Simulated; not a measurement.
## Run report: HfF₂, geometry relaxation (part 1 of 2)

HfF₂ (6 atoms in the cell), computed with DFT r2SCAN, scalar-relativistic, plane waves, PAW, no spin polarisation.

The structure was made by swapping elements on the sites of another compound; it need not be a known phase. It belongs to a series of runs on one base structure; here: O -> F on all its sites, cell and atoms relaxed. Figures and captions count atoms from 1; the log counts them from 0 in places.

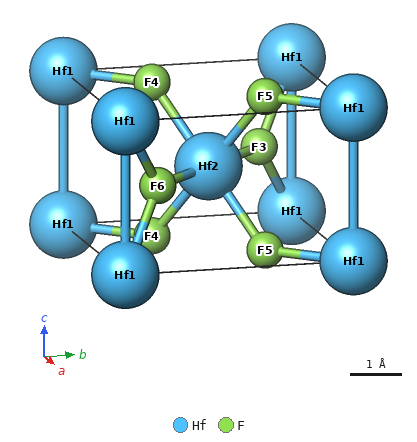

*The input geometry (ball-and-stick view of the cell of the calculation, seen slightly off an axis; atoms are numbered from 1 in the order of the input). An atom can appear more than once, as a periodic image.*

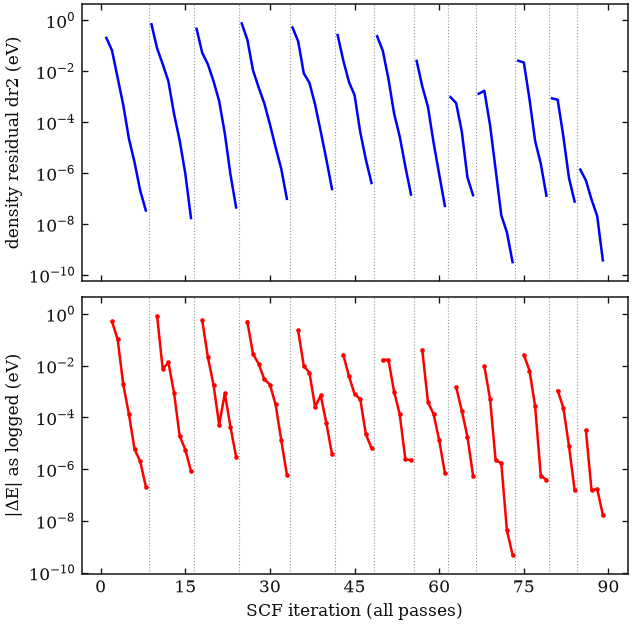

*Convergence of the self-consistent field: density residual dr2 and size of the energy change against the SCF iteration. The dotted lines part the SCF passes of the relaxation: geometry steps, rejected trials and re-solves on a re-selected basis.*

The 13 passes take 5 to 9 iterations each, 89 in all.

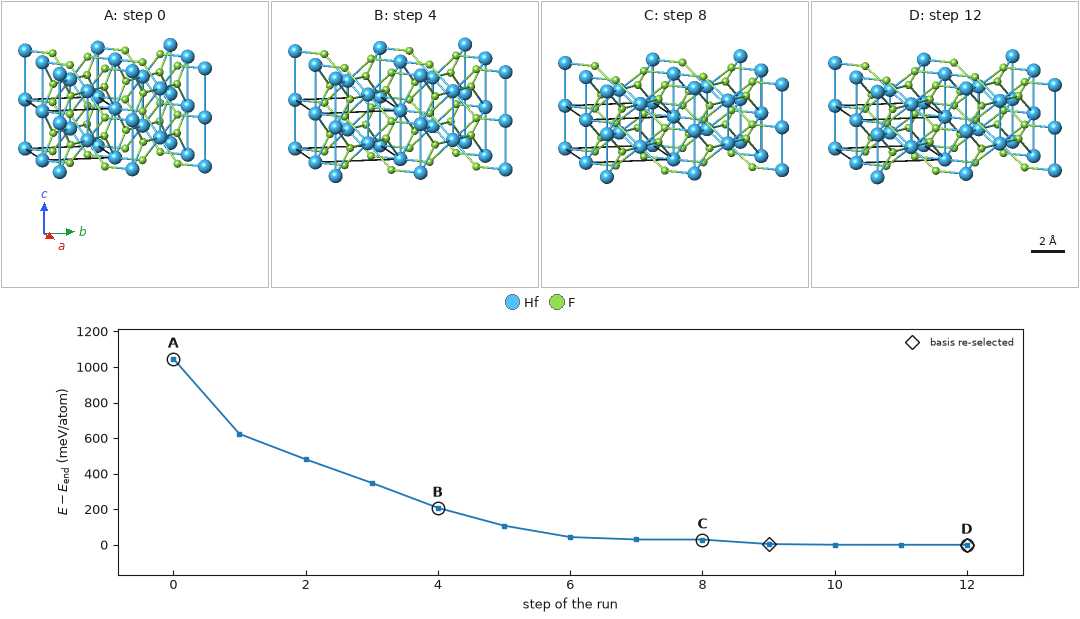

*Frames of the relaxation (ball-and-stick view of the cell of the calculation, repeated 2 × 2 × 2, seen slightly off an axis) above the curves, on which the letters mark them (the first geometry is step 0 here and step 1 in the log).*

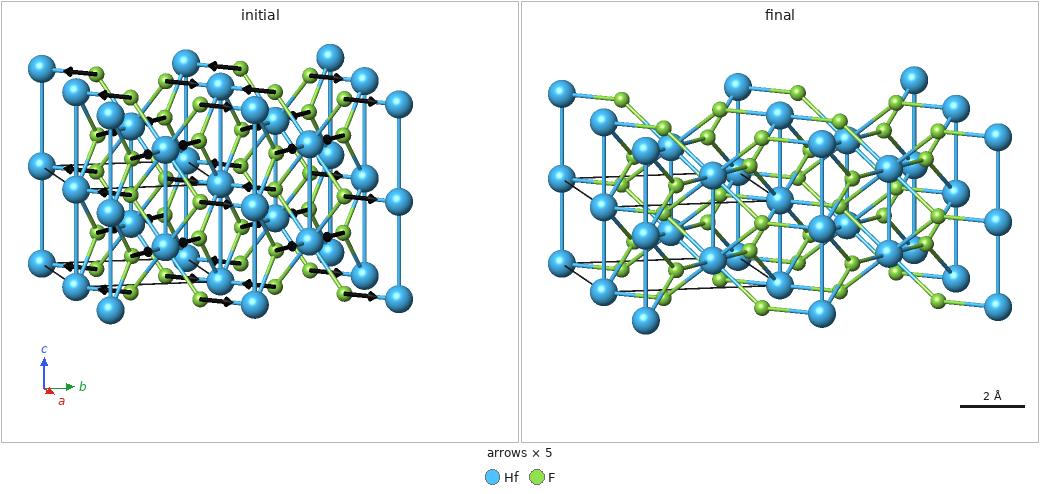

*Before (left) and after (right) the relaxation, at one scale (ball-and-stick view of the cell of the calculation, repeated 2 × 2 × 2, seen slightly off an axis). The black arrows give the displacements (without the part carried along by the change of the cell), magnified 5 times.*

The largest moves relative to the cell, 0.25 Å, are those of F3, F4, F5 and F6. Hf stays in place. Cell: a = b 4.655 → 5.686 Å (+22.1 %), c 3.098 → 2.702 Å (−12.8 %). Volume +30.1 %. Among the contacts that change: Hf1–Hf1 3.098 → 2.702 Å, Hf1–F3 2.012 → 2.262 Å, Hf1–F4 2.008 → 2.206 Å. Among the angles that change: Hf1–F6–Hf1 100.7° → 73.3°, Hf1–F6–Hf2 129.6° → 143.3°. The space group stays P4_2/mnm (No. 136). Over 10 geometry steps the energy falls by 1046 meV per atom. Largest force component: 1.5 eV/Å at the start, 0.0017 eV/Å at the end. Pressure: 62.15 GPa at the start and −0.01 GPa at the end. 1 further SCF at an unchanged geometry re-selected the plane-wave basis for the new cell. The energy change given includes the shifts at the re-selections in mid-walk, which come without any move. A last SCF at the same geometry on a re-selected plane-wave basis shifts the energy by −0.2 meV per atom. (Atoms are counted from 1 in the order of the input.)

The input and output of the run follow.

### The input
```yaml
crystal:
  lattice:
    - [4.6549450635, 0.0, 0.0]
    - [0.0, 4.6549450635, 0.0]
    - [0.0, 0.0, 3.0983695129]
  atoms:
    - { symbol: Hf, position: [0.0, 0.0, 0.0] }
    - { symbol: Hf, position: [0.5, 0.5, 0.5] }
    - { symbol: F, position: [0.1949191829, 0.8050808171, 0.5] }
    - { symbol: F, position: [0.3050808171, 0.3050808171, 0.0] }
    - { symbol: F, position: [0.6949191829, 0.6949191829, 0.0] }
    - { symbol: F, position: [0.8050808171, 0.1949191829, 0.5] }
basis:
  ecutwfc: 500
kpoints:
  mp_grid: { grid: [4, 4, 6] }
hamiltonian:
  xc: r2scan
scf:
  occupations: { method: gaussian, width: 0.1 }
output:
  forces: true
  stress: true
  eigenvalues: true
relax:
  adjacent_minimum: "off"
  f_tol: 0.05
  max_steps: 60
  cell: { stress_tol: 0.5 }
```

Launched with:
```bash
dft run input.yaml --threads 1 --pin off --max-ram 2560MiB --backend cpu --events-out ev --progress --plain --runs-dir out
```

### Log
```
Engine: dft, aarch64-unknown-linux-gnu
Pseudopotentials: kind: paw
Pseudopotential: Hf, paw, valence charge 26, recommended cutoff 500 eV (meta_gga), Hf.paw
Pseudopotential: F, paw, valence charge 7, recommended cutoff 500 eV (meta_gga), F.paw
Functional definition: r2SCAN
  parameter k0 = 0.174
  parameter k1 = 0.065
  parameter a1 = 4.9479
  exchange = r2scan_x(k0 = k0, k1 = k1, a1 = a1)
  correlation = r2scan_c
Crystal: 6 atoms, lattice volume = 67.137 Å³
Basis set: ecut = 500 eV, 1683 PW (Γ), exchange–correlation on 144×144×96 points (64 copies of the dense FFT grid, shifted against one another)
Bands: 48, of which v1, the nominal top of the filled ones, is band 40 counted from 1 (39 counted from 0)
Symmetry: 16 space group operations
Space group: P42/mnm (ITA 136), of the structure as read, at distance tolerance 4.1e-5 Å
k-points: 24 of 96
Non-local potential: Hf, projectors of the file, l = 0: 3, l = 1: 2, l = 2: 2, l = 3: 3
Non-local potential: F, projectors of the file, l = 0: 2, l = 1: 2, l = 2: 1
PAW form: soft (Blöchl's): semilocal exchange-correlation on the pseudo side does not see the compensation charge
PAW frozen core: Hf, regenerated for the run's functional (the file was generated under x = pbe(κ = 0.804, μ = 0.2195149727645171), c = pbe(β = 0.06672455060314922))
PAW frozen core: F, regenerated for the run's functional (the file was generated under x = pbe(κ = 0.804, μ = 0.2195149727645171), c = pbe(β = 0.06672455060314922))
PAW one-centre angular grid: Hf, 974 points (default); XC on 160 Gauss nodes
PAW one-centre angular grid: F, 302 points (default); XC on 160 Gauss nodes
Initial density: superposition of atomic densities (neutral atoms: chi_scale 0, normalization atom), corrected by the library's trained network
Initial wavefunctions: pseudopotential atomic-orbital guess
Functional: x = r2scan, c = r2scan; τ floored in thin density (d = 2e-4 eV/Å³)
SCF iter   1: F=—  HF=-34703.348079 eV  |F-HF|=—  |Δ(HF+E_count)|=         —  Δρ=2.10e-2  dr2=2.05e-1  dr2_τ=3.57e-1  ethr=1.77e-3  ⟨swp⟩=5.1  Hψ=3735  notcnv=0
preconditioner: auto → LDOS  [insulator: Δε(μ)=0.120 eV  Ē_g=20.425 eV  σ=0.100 eV  W_gap=0.59  n_scr=30 (ndim 8)  ℏωp=39.5 eV  f_vac=0.067  D(μ)=1.52/eV (n_scr^D=8)  ε∞_Penn≈4.7  β→1.0]
SCF iter   2: F=—  HF=-34703.863835 eV  |F-HF|=—  |Δ(HF+E_count)|=   5.16e-1  Δρ=1.21e-2  dr2=6.64e-2  dr2_τ=1.21e-2  ethr=2.56e-4  ⟨swp⟩=2.1  Hψ=2447  notcnv=0  defer=53
SCF iter   3: F=—  HF=-34703.756356 eV  |F-HF|=—  |Δ(HF+E_count)|=   1.07e-1  Δρ=3.78e-3  dr2=5.65e-3  dr2_τ=1.18e-3  ethr=8.29e-5  ⟨swp⟩=2.0  Hψ=2210  notcnv=0  defer=53
SCF iter   4: F=—  HF=-34703.754465 eV  |F-HF|=—  |Δ(HF+E_count)|=   1.89e-3  Δρ=9.47e-4  dr2=4.74e-4  dr2_τ=5.68e-5  ethr=7.06e-6  ⟨swp⟩=2.0  Hψ=2070  notcnv=0  defer=53
SCF iter   5: F=—  HF=-34703.754601 eV  |F-HF|=—  |Δ(HF+E_count)|=   1.36e-4  Δρ=2.19e-4  dr2=2.27e-5  dr2_τ=2.73e-6  ethr=5.93e-7  ⟨swp⟩=2.3  Hψ=1920  notcnv=0  defer=53
SCF iter   6: F=—  HF=-34703.754607 eV  |F-HF|=—  |Δ(HF+E_count)|=   5.93e-6  Δρ=7.57e-5  dr2=2.69e-6  dr2_τ=3.44e-7  ethr=2.84e-8  ⟨swp⟩=2.3  Hψ=1928  notcnv=0  defer=53
SCF iter   7: F=—  HF=-34703.754609 eV  |F-HF|=—  |Δ(HF+E_count)|=   2.03e-6  Δρ=1.86e-5  dr2=2.07e-7  dr2_τ=9.32e-9  ethr=3.36e-9  ⟨swp⟩=2.7  Hψ=2006  notcnv=0  defer=53
SCF iter   8: F=-34703.754609 eV  HF=-34703.754609 eV  |F-HF|=9.04e-9  |Δ(HF+E_count)|=   2.14e-7  Δρ=8.09e-6  dr2=3.42e-8  dr2_τ=1.81e-9  ethr=1.25e-10  ⟨swp⟩=8.8  Hψ=4755  notcnv=0
SCF 1 converged in 8 iterations: F = -34703.754609 eV  dr2 = 3.42e-8
  greatest PAW one-centre occupation: 0.999 electrons in one spin orbital (limit 2), on the Hf atom at site 1 (counted from 0), in its partial waves of l = 3
relax step   1: F+E_penalty+E_count = -34703.75460915 eV  Δ(F+E_penalty+E_count) = +0.000e0 eV  max|allowed force component| = 1.520e0 eV/Å  Δτ_max = 0.0000 Å  P = +62.154 GPa  Ω = 67.137 Å³  (8 SCF iters, dr2 threshold 1.00e-7 eV, accepted)
Crystal: 6 atoms, lattice volume = 76.201 Å³
Basis set: ecut = 500 eV, 1931 PW (Γ), exchange–correlation on 144×144×96 points (64 copies of the dense FFT grid, shifted against one another)
Initial density: handed on by an earlier stage of this run
Initial wavefunctions: those handed on with the density
iter 1 solved again at ethr=8.76e-4 eV; its pass at ethr=3.10e-3 eV (dr2=7.01e-1 eV) is discarded
SCF iter   1: F=—  HF=-34705.470643 eV  |F-HF|=—  |Δ(HF+E_count)|=         —  Δρ=2.43e-2  dr2=7.03e-1  dr2_τ=1.49e0  ethr=8.76e-4  ⟨swp⟩=1.0  Hψ=6227  notcnv=0
preconditioner: auto → LDOS  [metal: Δε(μ)=0.018 eV  Ē_g=19.313 eV  σ=0.100 eV  W_gap=0.10  n_scr=30 (ndim 8)  ℏωp=37.1 eV  f_vac=0.128  D(μ)=2.44/eV (n_scr^D=18)  β→1.0]
SCF iter   2: F=—  HF=-34706.301085 eV  |F-HF|=—  |Δ(HF+E_count)|=   8.30e-1  Δρ=1.45e-2  dr2=7.99e-2  dr2_τ=3.03e-2  ethr=8.76e-4  ⟨swp⟩=3.2  Hψ=2302  notcnv=0
SCF iter   3: F=—  HF=-34706.308459 eV  |F-HF|=—  |Δ(HF+E_count)|=   7.37e-3  Δρ=6.30e-3  dr2=1.89e-2  dr2_τ=2.29e-3  ethr=9.98e-5  ⟨swp⟩=2.2  Hψ=2474  notcnv=0  defer=18
SCF iter   4: F=—  HF=-34706.294992 eV  |F-HF|=—  |Δ(HF+E_count)|=   1.35e-2  Δρ=3.17e-3  dr2=4.04e-3  dr2_τ=4.25e-4  ethr=2.36e-5  ⟨swp⟩=2.0  Hψ=2119  notcnv=0  defer=18
SCF iter   5: F=—  HF=-34706.294089 eV  |F-HF|=—  |Δ(HF+E_count)|=   9.03e-4  Δρ=6.16e-4  dr2=2.13e-4  dr2_τ=2.57e-5  ethr=5.05e-6  ⟨swp⟩=2.0  Hψ=1713  notcnv=0  defer=18
SCF iter   6: F=—  HF=-34706.294070 eV  |F-HF|=—  |Δ(HF+E_count)|=   1.91e-5  Δρ=1.80e-4  dr2=1.93e-5  dr2_τ=9.50e-7  ethr=2.66e-7  ⟨swp⟩=2.0  Hψ=2065  notcnv=0  defer=18
SCF iter   7: F=—  HF=-34706.294076 eV  |F-HF|=—  |Δ(HF+E_count)|=   5.75e-6  Δρ=4.40e-5  dr2=9.51e-7  dr2_τ=6.03e-8  ethr=2.41e-8  ⟨swp⟩=2.0  Hψ=2039  notcnv=0  defer=18
SCF iter   8: F=-34706.294077 eV  HF=-34706.294077 eV  |F-HF|=6.32e-9  |Δ(HF+E_count)|=   8.53e-7  Δρ=5.63e-6  dr2=1.73e-8  dr2_τ=1.15e-9  ethr=7.50e-10  ⟨swp⟩=8.0  Hψ=5921  notcnv=0
SCF 2 converged in 8 iterations: F = -34706.294077 eV  dr2 = 1.73e-8
[... from here on the iterations of each SCF are left out, up to the last one ...]
relax step   2: F+E_penalty+E_count = -34706.29407687 eV  Δ(F+E_penalty+E_count) = -2.539e0 eV  max|allowed force component| = 5.218e-1 eV/Å  Δτ_max = 0.0267 Å  P = +25.287 GPa  Ω = 76.201 Å³  energy of the carried Pulay correction = -9.473e-3 eV  (8 SCF iters, dr2 threshold 6.00e-7 eV, accepted)
Crystal: 6 atoms, lattice volume = 84.160 Å³
Basis set: ecut = 500 eV, 2129 PW (Γ), exchange–correlation on 144×144×96 points (64 copies of the dense FFT grid, shifted against one another)
preconditioner: auto → LDOS  [metal: Δε(μ)=0.072 eV  Ē_g=18.868 eV  σ=0.100 eV  W_gap=0.35  n_scr=30 (ndim 8)  ℏωp=35.3 eV  f_vac=0.144  D(μ)=5.66/eV (n_scr^D=62)  β→1.0]
SCF 3 converged in 8 iterations: F = -34707.147745 eV  dr2 = 4.49e-8
relax step   3: F+E_penalty+E_count = -34707.14774547 eV  Δ(F+E_penalty+E_count) = -8.537e-1 eV  max|allowed force component| = 4.496e-1 eV/Å  Δτ_max = 0.0295 Å  P = +7.444 GPa  Ω = 84.160 Å³  energy of the carried Pulay correction = -1.636e-2 eV  (8 SCF iters, dr2 threshold 6.00e-7 eV, accepted)
Crystal: 6 atoms, lattice volume = 89.476 Å³
Basis set: ecut = 500 eV, 2271 PW (Γ), exchange–correlation on 144×144×96 points (64 copies of the dense FFT grid, shifted against one another)
preconditioner: auto → LDOS  [metal: Δε(μ)=0.025 eV  Ē_g=18.643 eV  σ=0.100 eV  W_gap=0.14  n_scr=38 (ndim 8)  ℏωp=34.2 eV  f_vac=0.162  D(μ)=6.81/eV (n_scr^D=70)  β→1.0]
SCF 4 converged in 9 iterations: F = -34707.944260 eV  dr2 = 9.81e-8
relax step   4: F+E_penalty+E_count = -34707.94426032 eV  Δ(F+E_penalty+E_count) = -7.965e-1 eV  max|allowed force component| = 5.487e-1 eV/Å  Δτ_max = 0.0651 Å  P = -1.058 GPa  Ω = 89.476 Å³  energy of the carried Pulay correction = -2.039e-2 eV  (9 SCF iters, dr2 threshold 6.00e-7 eV, accepted)
Crystal: 6 atoms, lattice volume = 91.318 Å³
Basis set: ecut = 500 eV, 2315 PW (Γ), exchange–correlation on 144×144×96 points (64 copies of the dense FFT grid, shifted against one another)
preconditioner: auto → LDOS  [metal: Δε(μ)=0.044 eV  Ē_g=18.621 eV  σ=0.100 eV  W_gap=0.24  n_scr=38 (ndim 8)  ℏωp=33.9 eV  f_vac=0.179  D(μ)=4.34/eV (n_scr^D=38)  β→1.0]
the search or the solves at the SCF's close seem to have found levels that the self-consistency loop had missed (the run counts 2). By its estimate they hold under 1e-12 electrons; where the run keeps them, the occupations were computed again with them
SCF 5 converged in 8 iterations: F = -34708.786084 eV  dr2 = 2.37e-7
relax step   5: F+E_penalty+E_count = -34708.78608385 eV  Δ(F+E_penalty+E_count) = -8.418e-1 eV  max|allowed force component| = 1.546e-1 eV/Å  Δτ_max = 0.0591 Å  P = -5.157 GPa  Ω = 91.318 Å³  energy of the carried Pulay correction = -2.169e-2 eV  (8 SCF iters, dr2 threshold 6.00e-7 eV, accepted)
Crystal: 6 atoms, lattice volume = 89.200 Å³
preconditioner: auto → LDOS  [insulator: Δε(μ)=0.274 eV  Ē_g=18.787 eV  σ=0.100 eV  W_gap=0.78  n_scr=30 (ndim 8)  ℏωp=34.3 eV  f_vac=0.190  D(μ)=2.50/eV (n_scr^D=10)  ε∞_Penn≈4.3  β→1.0]
SCF 6 converged in 7 iterations: F = -34709.387903 eV  dr2 = 4.09e-7
relax step   6: F+E_penalty+E_count = -34709.38790340 eV  Δ(F+E_penalty+E_count) = -6.018e-1 eV  max|allowed force component| = 1.590e-1 eV/Å  Δτ_max = 0.0313 Å  P = -3.937 GPa  Ω = 89.200 Å³  energy of the carried Pulay correction = -2.019e-2 eV  (7 SCF iters, dr2 threshold 6.00e-7 eV, accepted)
Crystal: 6 atoms, lattice volume = 86.045 Å³
Basis set: ecut = 500 eV, 2175 PW (Γ), exchange–correlation on 144×144×96 points (64 copies of the dense FFT grid, shifted against one another)
preconditioner: auto → LDOS  [insulator: Δε(μ)=0.394 eV  Ē_g=18.997 eV  σ=0.100 eV  W_gap=0.95  n_scr=30 (ndim 8)  ℏωp=34.9 eV  f_vac=0.195  D(μ)=0.69/eV (n_scr^D=4)  ε∞_Penn≈4.4  β→1.0]
SCF 7 converged in 7 iterations: F = -34709.772497 eV  dr2 = 1.45e-7
relax step   7: F+E_penalty+E_count = -34709.77249722 eV  Δ(F+E_penalty+E_count) = -3.846e-1 eV  max|allowed force component| = 3.194e-1 eV/Å  Δτ_max = 0.0149 Å  P = -0.623 GPa  Ω = 86.045 Å³  energy of the carried Pulay correction = -1.784e-2 eV  (7 SCF iters, dr2 threshold 6.00e-7 eV, accepted)
Crystal: 6 atoms, lattice volume = 85.596 Å³
Basis set: ecut = 500 eV, 2173 PW (Γ), exchange–correlation on 144×144×96 points (64 copies of the dense FFT grid, shifted against one another)
preconditioner: auto → LDOS  [insulator: Δε(μ)=0.409 eV  Ē_g=19.054 eV  σ=0.100 eV  W_gap=0.95  n_scr=30 (ndim 8)  ℏωp=35.0 eV  f_vac=0.208  D(μ)=0.70/eV (n_scr^D=4)  ε∞_Penn≈4.4  β→1.0]
SCF 8 converged in 6 iterations: F = -34709.854685 eV  dr2 = 5.19e-8
relax step   8: F+E_penalty+E_count = -34709.85468465 eV  Δ(F+E_penalty+E_count) = -8.219e-2 eV  max|allowed force component| = 6.557e-2 eV/Å  Δτ_max = 0.0170 Å  P = -0.513 GPa  Ω = 85.596 Å³  energy of the carried Pulay correction = -1.749e-2 eV  (6 SCF iters, dr2 threshold 6.00e-7 eV, accepted)
Crystal: 6 atoms, lattice volume = 85.319 Å³
Basis set: ecut = 500 eV, 2165 PW (Γ), exchange–correlation on 144×144×96 points (64 copies of the dense FFT grid, shifted against one another)
preconditioner: auto → LDOS  [insulator: Δε(μ)=0.361 eV  Ē_g=19.098 eV  σ=0.100 eV  W_gap=0.95  n_scr=30 (ndim 8)  ℏωp=35.0 eV  f_vac=0.209  D(μ)=0.70/eV (n_scr^D=4)  ε∞_Penn≈4.4  β→1.0]
SCF 9 converged in 5 iterations: F = -34709.856469 eV  dr2 = 1.36e-7
relax step   9: F+E_penalty+E_count = -34709.85646895 eV  Δ(F+E_penalty+E_count) = -1.784e-3 eV  max|allowed force component| = 4.364e-3 eV/Å  Δτ_max = 0.0045 Å  P = +0.011 GPa  Ω = 85.319 Å³  energy of the carried Pulay correction = -1.728e-2 eV  (5 SCF iters, dr2 threshold 6.00e-7 eV, accepted)
Basis set: ecut = 500 eV, 2165 PW (Γ), exchange–correlation on 180×180×80 points (64 copies of the dense FFT grid, shifted against one another)
Initial wavefunctions: pseudopotential atomic-orbital guess (no wavefunctions were taken with the density)
preconditioner: auto → LDOS  [insulator: Δε(μ)=0.361 eV  Ē_g=19.099 eV  σ=0.100 eV  W_gap=0.95  n_scr=30 (ndim 8)  ℏωp=35.0 eV  f_vac=0.209  D(μ)=0.70/eV (n_scr^D=4)  ε∞_Penn≈4.4  β→1.0]
SCF 10 converged in 7 iterations: F = -34710.008454 eV  dr2 = 3.22e-10
```

The r2SCAN cell relaxation behind this (6 atoms in its input) took 2.6 min on one thread of Arm Neoverse V2, with a peak memory of 0.6 GiB. The host was shared, and the program was a development build.
